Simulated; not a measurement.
# A sum rule for Ba₂NH

Ba₂NH, trigonal, space group R3̄m (No. 166), with a = 4.026 Å and c = 20.493 Å. The response was computed with PBE, from independent transitions between the bands, on a mesh of 8 × 8 × 8 k-points, with Gaussian lines of 0.25 eV full width. The field points across the optic axis.

All transitions between bands add to the electrons' share of the dielectric constant, ε∞, each weighted by the inverse of its energy.

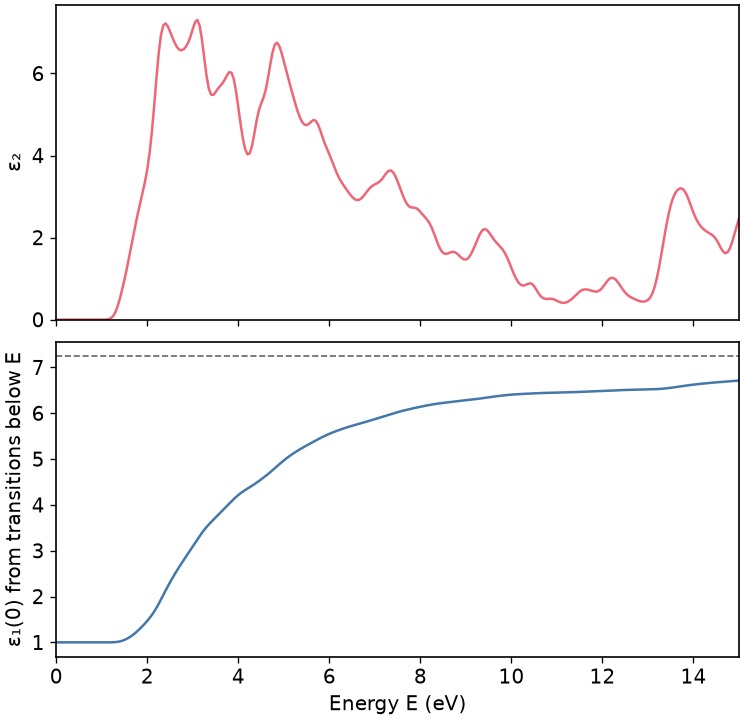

The lower curve adds up the transitions by ε₁(0) = 1 + (2/π) ∫ ε₂(E)/E dE, from zero to the energy on the axis. The dashed line marks where the run's own curve of ε₁ starts, 7.24. Half of what exceeds 1 is reached at 3.9 eV; transitions above 8 eV add 1.10. The integral ends at 6.71; the missing 0.53 belongs to transitions beyond the plot. Weighted with E instead of 1/E, the same integral counts electrons: up to 15 eV it comes to 11.2 electrons for each Ba₂NH.

Local fields, left out here, as a rule lower ε∞. Excitons are missing, so measured absorption is stronger near its onset. PBE as a rule gives too small a gap, and with it too large a dielectric constant.

The run (SCF and optical response, PBE, Ba2HN, 4 atoms, k-mesh 7×7×7, cutoff 420 eV, dense mesh 8×8×8) took 60 s on 4 threads of Intel Xeon Platinum 8259CL at 2.50GHz (Skylake/Cascade Lake), shared host.
